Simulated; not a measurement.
# Vibrational spectrum of crystalline MoRuP

MoRuP (space group Pnma, No. 62), with a = 5.973 Å, b = 3.851 Å and c = 6.916 Å. Frequencies computed with PBEsol by linear response on a 2 × 4 × 2 mesh of wavevectors, at the computed lattice constants. The density of states beside it is slightly smoothed.

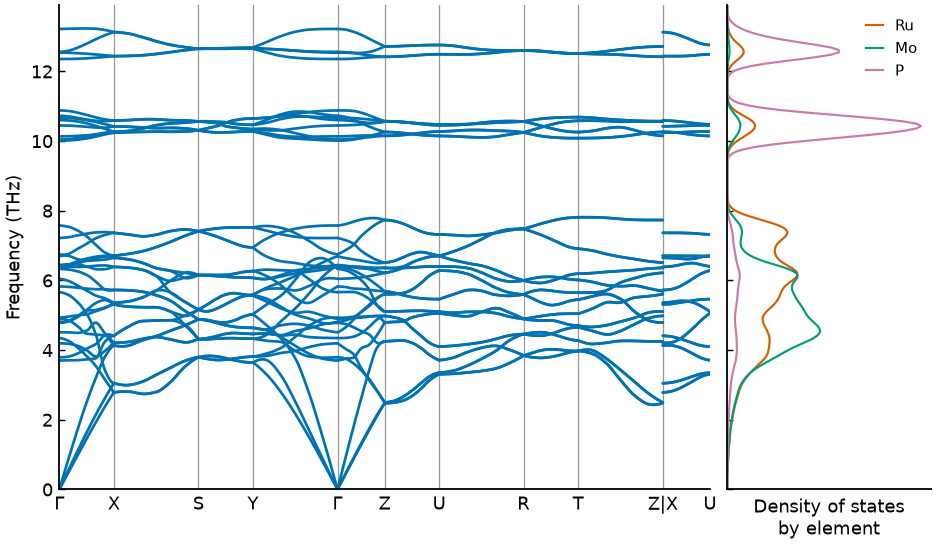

**What is the widest gap in the spectrum on these lines?** It runs from 7.81 to 10.01 THz, with 24 branches below it.

**What is the highest frequency on the path, in THz and in cm⁻¹?** 13.23 THz, which is 441 cm⁻¹.

**How many atoms does the primitive cell hold, judging by the number of branches?** 12: there are 36 branches, three for each atom.

Measured cost: 8.6 min on 1 × NVIDIA GB200 (shared by up to 2 runs) with 16 threads of Arm Neoverse V2, shared host (DFPT phonons and electron-phonon coupling, PBEsol, MoPRu, 12 atoms, k-mesh 6×8×6, cutoff 420 eV, q-mesh 2×4×2, dense mesh 8×16×8).
